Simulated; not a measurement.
Run report: LuCo₃B₂, single-point calculation

LuCo₃B₂ (18 atoms in the cell), computed with DFT, PBEsol, dispersion d3bj, plane waves, PAW, no spin polarisation.

The structure derives from an entry of the Crystallography Open Database. Figures and captions count atoms from 1; the log counts them from 0 in places.

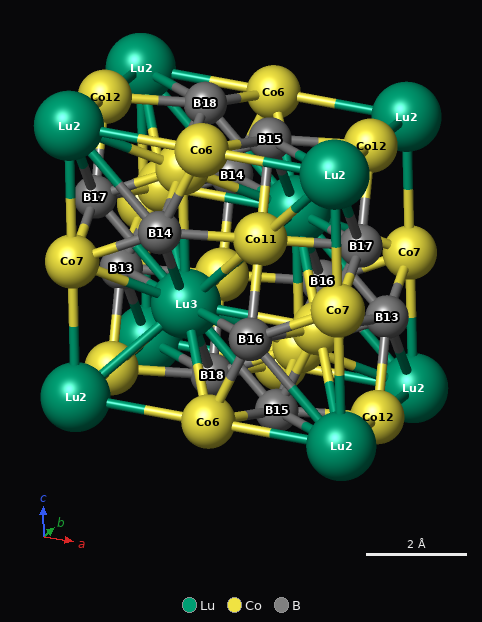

The structure as given in the input (ball-and-stick view of the cell of the calculation, seen slightly off an axis; atoms are numbered from 1 in the order of the input). An atom can appear more than once, as a periodic image.

Key numbers

- outcome: converged
- space group (tolerance 0.01 Å): P6/mmm (191)
- electrons treated: 246
- free energy: −90604.6628 eV
- Fermi energy: 18.547 eV
- gap on the k-point mesh: none (metallic)
- pressure: −5.75 GPa
- largest force (length of the vector): under 0.001 eV/Å
- hardware: 8 threads of Arm Neoverse V1, 24 GiB of memory available, shared host
- wall time: 4.5 s (CPU time 33 s)
- peak memory: 1.5 GiB

Settings chosen away from the usual ones: basis.ecutrho_ratio set to 6; hamiltonian.dispersion set to d3bj. The run has no spin polarisation, so a magnetic state may lie lower. The cell is under a tension of 5.7 GPa at this level, so it is not at its equilibrium volume.

The input
```yaml
crystal:
  lattice:
    - [-4.8881478593, 2.8e-09, 2.9805079398]
    - [2.4440739272, -4.233260225, 2.9805079398]
    - [2.4440739321, 4.2332602222, 2.9805079398]
  atoms:
    - { symbol: Lu, position: [0.6666666667, 0.6666666667, 0.6666666667] }
    - { symbol: Lu, position: [1.0, 1.0, 0.0] }
    - { symbol: Lu, position: [0.3333333333, 0.3333333333, 0.3333333333] }
    - { symbol: Co, position: [0.8333333333, 0.3333333333, 0.3333333333] }
    - { symbol: Co, position: [0.1666666667, 0.6666666667, 0.6666666667] }
    - { symbol: Co, position: [0.5, 0.0, 0.0] }
    - { symbol: Co, position: [0.0, 1.0, 0.5] }
    - { symbol: Co, position: [0.3333333333, 0.3333333333, 0.8333333333] }
    - { symbol: Co, position: [0.6666666667, 0.6666666667, 0.1666666667] }
    - { symbol: Co, position: [0.3333333333, 0.8333333333, 0.3333333333] }
    - { symbol: Co, position: [0.6666666667, 0.1666666667, 0.6666666667] }
    - { symbol: Co, position: [1.0, 0.5, 0.0] }
    - { symbol: B, position: [1.0, 0.6666666667, 0.3333333333] }
    - { symbol: B, position: [0.3333333333, 1.0, 0.6666666667] }
    - { symbol: B, position: [0.6666666667, 0.3333333333, 0.0] }
    - { symbol: B, position: [0.6666666667, 0.0, 0.3333333333] }
    - { symbol: B, position: [1.0, 0.3333333333, 0.6666666667] }
    - { symbol: B, position: [0.3333333333, 0.6666666667, 0.0] }
basis:
  ecutwfc: 420
  xc_grid: 2
  ecutrho_ratio: 6
kpoints:
  mp_grid: { grid: [4, 4, 4], shift: [0.5, 0.5, 0.5] }
hamiltonian:
  xc: pbesol
  dispersion: d3bj
scf:
  occupations: { method: gaussian, width: 0.05 }
output:
  forces: true
  eigenvalues: true
  stress: true
```

Run as:
```bash
dft run input.yaml --threads 8 --pin off --max-ram 14336MiB --backend cpu --events-out ev --progress --plain --runs-dir out
```

What the program printed
```
Engine: dft, aarch64-unknown-linux-gnu
Pseudopotentials: kind: paw
Pseudopotential: Lu, paw, valence charge 25, recommended cutoff 420 eV (normal), Lu.paw
Pseudopotential: Co, paw, valence charge 17, recommended cutoff 420 eV (normal), Co.paw
Pseudopotential: B, paw, valence charge 3, recommended cutoff 420 eV (normal), B.paw
Functional definition: PBEsol
  exchange = pbesol_x
  correlation = pbesol_c
Crystal: 18 atoms, lattice volume = 185.025 Å³
Basis set: ecut = 420 eV, 3621 PW (Γ), exchange–correlation on 96×96×96 points (8 copies of the dense FFT grid, shifted against one another)
Bands: 148, of which v1, the nominal top of the filled ones, is band 123 counted from 1 (122 counted from 0)
Symmetry: 36 space group operations
Space group: P6/mmm (ITA 191), of the structure as read, at distance tolerance 5.7e-5 Å
k-points: 10 of 64
Non-local potential: Lu, projectors of the file, l = 0: 3, l = 1: 2, l = 2: 2, l = 3: 3
Non-local potential: Co, projectors of the file, l = 0: 3, l = 1: 2, l = 2: 3, l = 3: 1
Non-local potential: B, projectors of the file, l = 0: 2, l = 1: 2, l = 2: 1
PAW form: soft (Blöchl's): semilocal exchange-correlation on the pseudo side does not see the compensation charge
PAW frozen core: Lu, regenerated for the run's functional, and the local potential with it (the file was generated under x = pbe(κ = 0.804, μ = 0.2195149727645171), c = pbe(β = 0.06672455060314922))
PAW frozen core: Co, regenerated for the run's functional, and the local potential with it (the file was generated under x = pbe(κ = 0.804, μ = 0.2195149727645171), c = pbe(β = 0.06672455060314922))
PAW frozen core: B, regenerated for the run's functional, and the local potential with it (the file was generated under x = pbe(κ = 0.804, μ = 0.2195149727645171), c = pbe(β = 0.06672455060314922))
PAW one-centre angular grid: Lu, 590 points (default); XC on 64 Gauss nodes
PAW one-centre angular grid: Co, 590 points (default); XC on 64 Gauss nodes
PAW one-centre angular grid: B, 110 points (default); XC on 64 Gauss nodes
Initial density: superposition of atomic densities (neutral atoms: chi_scale 0, normalization atom), corrected by the library's trained network
Initial wavefunctions: pseudopotential atomic-orbital guess
Functional: x = pbesol(κ = 0.804, μ = 0.12345679012345678), c = pbesol(β = 0.046)
SCF iter   1: F=—  HF=-90604.742874 eV  |F-HF|=—  |Δ(HF+E_count)|=         —  Δρ=2.11e-2  dr2=5.34e-1  ethr=1.77e-3  ⟨swp⟩=5.3  Hψ=6385  notcnv=0  defer=26
preconditioner: auto → Kerker (q_TF=auto, 2.861 Å⁻¹)  [metal: Δε(μ)=0.062 eV  Ē_g=9.036 eV  σ=0.050 eV  W_gap=0.46  n_scr=74 (ndim 8)  ℏωp=35.4 eV  f_vac=0.000  D(μ)=5.76/eV (n_scr^D=32)]
SCF iter   2: F=—  HF=-90604.671889 eV  |F-HF|=—  |Δ(HF+E_count)|=   7.10e-2  Δρ=6.78e-3  dr2=7.00e-2  ethr=2.17e-4  ⟨swp⟩=3.1  Hψ=3083  notcnv=0  defer=174
preconditioner: auto → Resta (q_TF=auto, 2.861 Å⁻¹)  ε∞=16.3  [insulator: Δε(μ)=0.075 eV  Ē_g=9.042 eV  σ=0.050 eV  W_gap=0.57  n_scr=74 (ndim 8)  ℏωp=35.4 eV  f_vac=0.000  D(μ)=5.55/eV (n_scr^D=32)  ε∞_Penn≈16.3]
SCF iter   3: F=—  HF=-90604.665554 eV  |F-HF|=—  |Δ(HF+E_count)|=   6.34e-3  Δρ=1.57e-3  dr2=3.40e-3  ethr=2.84e-5  ⟨swp⟩=2.0  Hψ=2106  notcnv=0  defer=114
automatic band count: iteration 3 solves 142 bands in place of 148: the levels show a gap, and the empty bands left out lie too high to hold charge; the band table lists the bands solved (type scf.n_extra_bands for more)
SCF iter   4: F=—  HF=-90604.663599 eV  |F-HF|=—  |Δ(HF+E_count)|=   1.96e-3  Δρ=9.63e-4  dr2=2.92e-3  ethr=1.38e-6  ⟨swp⟩=3.0  Hψ=2957  notcnv=0  defer=114
SCF iter   5: F=—  HF=-90604.662665 eV  |F-HF|=—  |Δ(HF+E_count)|=   9.33e-4  Δρ=4.17e-4  dr2=5.96e-4  ethr=1.18e-6  ⟨swp⟩=2.0  Hψ=2347  notcnv=0  defer=114
SCF iter   6: F=—  HF=-90604.662629 eV  |F-HF|=—  |Δ(HF+E_count)|=   3.65e-5  Δρ=3.77e-4  dr2=1.49e-4  ethr=2.42e-7  ⟨swp⟩=2.1  Hψ=2341  notcnv=0  defer=114
SCF iter   7: F=—  HF=-90604.662565 eV  |F-HF|=—  |Δ(HF+E_count)|=   6.37e-5  Δρ=3.97e-5  dr2=3.17e-6  ethr=6.06e-8  ⟨swp⟩=2.4  Hψ=2627  notcnv=0  defer=114
SCF iter   8: F=—  HF=-90604.662754 eV  |F-HF|=—  |Δ(HF+E_count)|=   1.89e-4  Δρ=3.55e-5  dr2=1.54e-6  ethr=1.29e-9  ⟨swp⟩=3.6  Hψ=3714  notcnv=0  defer=114
SCF iter   9: F=-90604.662754 eV  HF=-90604.662754 eV  |F-HF|=1.94e-8  |Δ(HF+E_count)|=   2.18e-7  Δρ=6.24e-6  dr2=3.83e-8  ethr=4.07e-11  ⟨swp⟩=12.9  Hψ=9455  notcnv=0
SCF 1 converged in 9 iterations: F = -90604.662754 eV  dr2 = 3.83e-8
  greatest PAW one-centre occupation: 1.000 electrons in one spin orbital (limit 2), on the Co atom at site 11 (counted from 0), in its partial waves of l = 0
SCF converged after 9 iterations
Free energy (F): -90604.662754 eV
Harris-Foulkes:  -90604.662754 eV  (|F-HF|=1.94e-8)
Internal energy: -90604.655876 eV  (E = F + TS)
E sigma→0 (E₀):  -90604.659315 eV
Entropy (-TS):   -0.006878 eV (-0.382 meV/atom)
Fermi energy:    18.546642 eV
--- Per-component energies (eV) ---
  E_band       = -1540.450785
  E_kinetic    = 5691.175416
  E_local      = -44722.168366  (includes V_loc(G=0)·N_el)
  E_nonlocal   = 5897.154116
  E_hartree    = 18912.240823
  E_xc         = -2286.505403
  E_vxc        = -2875.721092  (∫ρ·V_xc dr)
  E_paw        = -35559.835004  (= ΣΔE_a)
  E_vpaw       = -3355.338708  (= ΣTr[D̂ρ^β])
  E_aug_tail   = 0.000205  (compensation charges beyond the density's cutoff)
  E_ewald      = -38535.485696
  E_disp       = -6.592508  (pairwise vdW)
  E_core_change = 5.360542  (= ΣΔE_core)
  E_smearing   = -0.006878  (= −TS)
  E_closure    = 0.000000  (closes the sum)
  Σ components = -90604.662754   (vs F -90604.662754, Δ=0.00e0)
--- Forces (eV/Å), atoms counted from 1 ---
  atom   1  Lu     0.00000000     0.00000000     0.00000000
  atom   2  Lu     0.00000000     0.00000000     0.00000000
  atom   3  Lu    -0.00000000     0.00000000     0.00000000
  atom   4  Co     0.00000000     0.00000000     0.00000000
  atom   5  Co     0.00000000    -0.00000000    -0.00000000
  atom   6  Co     0.00000000     0.00000000     0.00000000
  atom   7  Co    -0.00000000     0.00000000     0.00000000
  atom   8  Co     0.00000000     0.00000000     0.00000000
  atom   9  Co     0.00000000    -0.00000000     0.00000000
  atom  10  Co    -0.00000000     0.00000000    -0.00000000
  atom  11  Co     0.00000000     0.00000000    -0.00000000
  atom  12  Co    -0.00000000     0.00000000    -0.00000000
  atom  13  B     -0.00000000    -0.00000000    -0.00000000
  atom  14  B     -0.00000000    -0.00000000    -0.00000000
  atom  15  B     -0.00000000    -0.00000000    -0.00000000
  atom  16  B      0.00000000     0.00000000     0.00000000
  atom  17  B      0.00000000     0.00000000     0.00000000
  atom  18  B      0.00000000     0.00000000     0.00000000
  max |Σ_I F_I| component: 3.08e-18 eV/Å
--- Stress (GPa, compression-positive) ---
       -5.901772      -0.000000       0.000000
       -0.000000      -5.901772       0.000000
        0.000000       0.000000      -5.445669
  P = ⅓ Tr σ = -5.7497 GPa (-57.497 kbar)
--- Band table (eV; the first three rows and the last of 10) ---
  k-point 0: bands = ["-75.9278", "-75.9091", "-75.9091", "-75.9081", "-75.9081", "-75.8911", "-75.8911", "-75.8908", "-75.8898", "-39.7145", "-39.5876", "-39.5876", "-39.5861", "-39.5861", "-39.4711", "-39.4711", "-39.4550", "-39.4535", "-39.4051", "-39.4051", "-39.4002", "-39.3883", "-39.3883", "-39.3866", "-39.3702", "-39.3642", "-39.3642", "-39.1290", "-39.1262", "-39.1121", "-39.1121", "-39.0719", "-39.0719", "-39.0706", "-39.0706", "-39.0219", "-36.4217", "-36.4046", "-36.3643", "-7.8247", "-7.2079", "-7.1893", "-7.1893", "-7.1783", "-7.1783", "-7.0877", "-7.0877", "-6.9668", "7.5840", "9.9062", "9.9062", "11.2413", "11.2413", "12.3455", "12.7927", "12.9654", "12.9654", "12.9684", "12.9684", "13.6653", "14.3064", "14.3064", "14.3400", "14.4535", "14.6435", "14.6766", "14.6766", "14.6839", "14.6839", "14.7001", "14.7124", "14.7417", "14.7417", "14.7547", "14.7547", "14.7577", "14.7662", "14.7839", "14.7877", "14.7877", "14.7905", "14.7905", "14.7930", "14.8054", "14.8092", "14.9422", "15.2944", "15.2944", "15.4195", "15.4195", "15.7196", "15.7196", "15.8314", "16.0042", "16.0042", "16.1425", "16.2341", "16.2341", "16.3323", "16.3343", "16.3343", "16.3996", "16.8764", "16.8764", "17.1609", "17.2159", "17.5207", "17.5532", "17.5532", "17.6813", "17.6813", "17.7062", "17.7062", "17.8361", "17.8361", "17.9170", "17.9170", "18.1748", "18.2139", "18.2229", "18.2229", "18.4198", "18.4320", "18.4320", "18.7905", "19.2350", "19.2991", "20.1616", "20.2896", "20.2896", "20.6008", "20.6008", "20.7731", "20.9672", "21.0480", "21.0480", "22.2885", "22.2885", "23.0398", "23.0398", "23.5858", "24.2709"]
  k-point 1: bands = ["-75.9258", "-75.9156", "-75.9126", "-75.9036", "-75.9034", "-75.8924", "-75.8911", "-75.8908", "-75.8898", "-39.7025", "-39.6304", "-39.6181", "-39.5534", "-39.5464", "-39.4798", "-39.4684", "-39.4579", "-39.4555", "-39.4097", "-39.4051", "-39.4007", "-39.3881", "-39.3865", "-39.3761", "-39.3717", "-39.3701", "-39.3642", "-39.1277", "-39.1245", "-39.1143", "-39.1090", "-39.0886", "-39.0847", "-39.0567", "-39.0554", "-39.0262", "-36.4196", "-36.4059", "-36.3642", "-7.8254", "-7.2138", "-7.2116", "-7.2034", "-7.1655", "-7.1628", "-7.0891", "-7.0858", "-6.9664", "8.1987", "8.9486", "10.1392", "11.1671", "11.2380", "11.6766", "12.5196", "12.7271", "13.4811", "13.5176", "13.6388", "13.7815", "14.1112", "14.4227", "14.5974", "14.6469", "14.6478", "14.6566", "14.6950", "14.7019", "14.7132", "14.7220", "14.7238", "14.7300", "14.7544", "14.7581", "14.7595", "14.7615", "14.7751", "14.7934", "14.7955", "14.7989", "14.7992", "14.8098", "14.8467", "14.9746", "15.0458", "15.0558", "15.1734", "15.2994", "15.3835", "15.4074", "15.5269", "15.6827", "15.7187", "15.7509", "15.8276", "15.9282", "16.1647", "16.1935", "16.2256", "16.2745", "16.4030", "16.5072", "16.8636", "17.0293", "17.2223", "17.2976", "17.2986", "17.4891", "17.5129", "17.5408", "17.6313", "17.6470", "17.7215", "17.8243", "17.8445", "17.8831", "18.0096", "18.0500", "18.0795", "18.1808", "18.2863", "18.3093", "18.3909", "18.4011", "18.8857", "19.2083", "19.6028", "20.0953", "20.1466", "20.1573", "20.1590", "20.1814", "20.4229", "21.4424", "21.5009", "21.8926", "21.9240", "22.7312", "22.9522", "23.1510", "23.4699", "23.6046"]
  k-point 2: bands = ["-75.9219", "-75.9209", "-75.9144", "-75.9022", "-75.8974", "-75.8965", "-75.8913", "-75.8903", "-75.8900", "-39.6725", "-39.6709", "-39.6304", "-39.5407", "-39.5075", "-39.5059", "-39.4639", "-39.4623", "-39.4582", "-39.4080", "-39.4078", "-39.3956", "-39.3904", "-39.3831", "-39.3829", "-39.3770", "-39.3667", "-39.3607", "-39.1231", "-39.1220", "-39.1198", "-39.1020", "-39.1005", "-39.0912", "-39.0513", "-39.0392", "-39.0381", "-36.4290", "-36.3879", "-36.3728", "-7.7003", "-7.4793", "-7.2248", "-7.2131", "-7.1381", "-7.1323", "-7.1100", "-7.1026", "-6.8216", "8.0382", "9.2569", "10.6035", "10.7616", "10.8757", "11.1880", "12.8650", "13.0450", "13.5639", "13.5758", "14.0198", "14.0252", "14.2401", "14.2669", "14.3903", "14.4882", "14.6346", "14.6394", "14.6413", "14.6567", "14.6704", "14.6928", "14.6988", "14.7318", "14.7386", "14.7678", "14.7685", "14.7713", "14.7786", "14.7879", "14.7937", "14.7952", "14.8076", "14.8220", "14.8238", "14.8245", "14.8995", "15.0702", "15.0813", "15.1571", "15.4281", "15.4400", "15.4980", "15.5954", "15.8140", "15.8690", "15.9089", "16.1775", "16.2459", "16.2751", "16.3201", "16.4173", "16.5366", "16.8551", "16.9530", "16.9970", "17.0855", "17.1429", "17.1659", "17.1874", "17.2235", "17.3882", "17.5391", "17.5703", "17.5890", "17.5897", "17.6193", "17.7392", "17.9035", "18.0091", "18.0377", "18.1165", "18.2087", "18.4665", "18.6162", "19.1260", "19.2899", "19.5458", "19.8254", "19.9108", "19.9373", "20.1906", "20.1994", "20.2280", "20.3658", "20.6992", "20.9947", "21.2563", "22.3842", "22.4441", "23.1923", "23.1979", "23.5648", "23.7848"]
  k-point 9: bands = ["-75.9247", "-75.9156", "-75.9136", "-75.9046", "-75.9034", "-75.8914", "-75.8911", "-75.8908", "-75.8898", "-39.7009", "-39.6304", "-39.6197", "-39.5550", "-39.5464", "-39.4782", "-39.4667", "-39.4579", "-39.4571", "-39.4229", "-39.3927", "-39.3881", "-39.3880", "-39.3863", "-39.3839", "-39.3761", "-39.3702", "-39.3642", "-39.1276", "-39.1272", "-39.1126", "-39.1076", "-39.0886", "-39.0861", "-39.0579", "-39.0554", "-39.0251", "-36.4196", "-36.4047", "-36.3636", "-7.8346", "-7.2138", "-7.2082", "-7.2034", "-7.1830", "-7.1716", "-7.0852", "-7.0844", "-6.9664", "8.9486", "9.5819", "10.1133", "10.1392", "10.4506", "11.4044", "11.6878", "12.7272", "13.1410", "14.1950", "14.3325", "14.4230", "14.5974", "14.6051", "14.6088", "14.6404", "14.6455", "14.6478", "14.6585", "14.6834", "14.6946", "14.6977", "14.7019", "14.7131", "14.7441", "14.7615", "14.7746", "14.7868", "14.7890", "14.7956", "14.8210", "14.8422", "14.8468", "14.9164", "14.9747", "15.0488", "15.0561", "15.1245", "15.2990", "15.3232", "15.4006", "15.6034", "15.7497", "15.7502", "15.8277", "15.8874", "15.9549", "16.1048", "16.1279", "16.2346", "16.2405", "16.2734", "16.5070", "16.6120", "16.6597", "16.8643", "16.9056", "17.0317", "17.2190", "17.2568", "17.2972", "17.4886", "17.5100", "17.5633", "17.5994", "17.6789", "17.7206", "17.7535", "17.8238", "17.8698", "17.9517", "17.9866", "18.2878", "18.4232", "18.4456", "18.5055", "18.5388", "18.7895", "19.4860", "20.1465", "20.1591", "20.2161", "20.3632", "20.4227", "20.6881", "21.0817", "21.5010", "21.6842", "21.8921", "23.0478", "23.1510", "23.2172", "23.6573", "23.7470"]
```

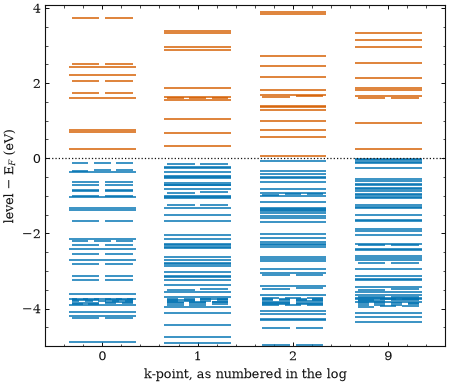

Kohn–Sham levels near the Fermi level (dotted) at the few k-points that the log prints; levels within 0.02 eV of each other stand side by side. The system is metallic on the full mesh.
